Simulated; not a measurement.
# Spin waves in MnSe

MnSe, hexagonal, space group P6₃/mmc (No. 194), a = 3.859 Å and c = 5.972 Å. Magnons computed with PBEsol with a Hubbard term (U − J = 4.0 eV on Mn, a chosen value on which the result depends), from exchange couplings between the atomic moments.

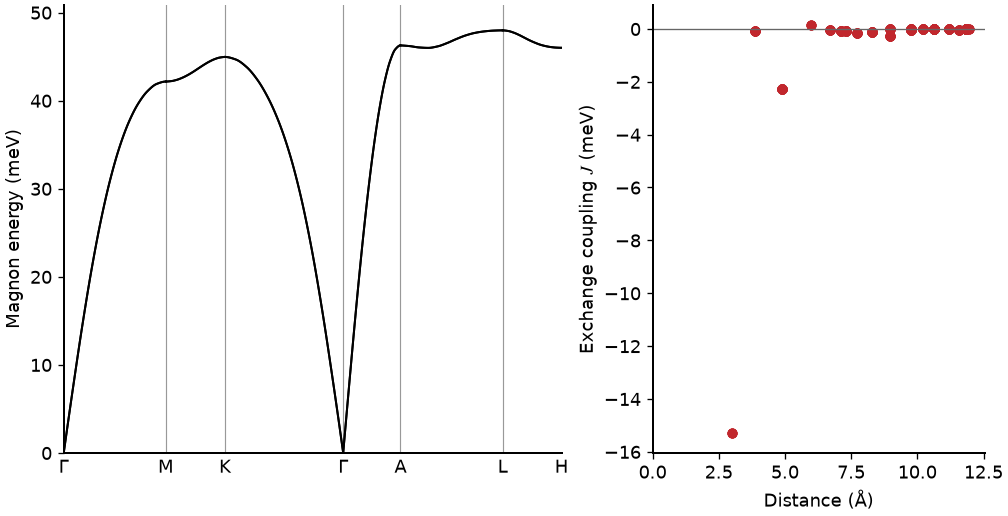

The order computed is antiferromagnetic, with moments of 4.39 μB on Mn. It is the lowest of the few orders that were tried for this material, which needn't be the order found in nature. Two branches, one for each magnetic atom of the cell and coinciding, reach up to 48.0 meV, at L. From Γ towards M the energy starts out roughly in proportion to the wavevector, as it should in an antiferromagnet. The right-hand panel shows the strongest couplings. The largest, −15.3 meV between Mn atoms 2.99 Å apart, favours antiparallel moments. Energies are minus the sum of J e·e′ over all pairs, each counted twice, with unit vectors e. The energy of a magnon is set by couplings divided by the moment that turns. Here that is 4.9 μB an atom, more than the 4.4 μB inside the region counted as the atom: part of the spin density lies outside it. The calculation knows no magnetic anisotropy, which would open a small gap at Γ.

Whether MnSe takes this structure at room conditions isn't tested here.

The run (SCF, exchange couplings and bands, from a saved state, PBEsol+U, spin-polarised, MnSe, 4 atoms, k-mesh 8×8×6, cutoff 420 eV) took 3.3 min on 4 threads of Arm Neoverse V2, shared host. The earlier runs whose files it reads are not counted.
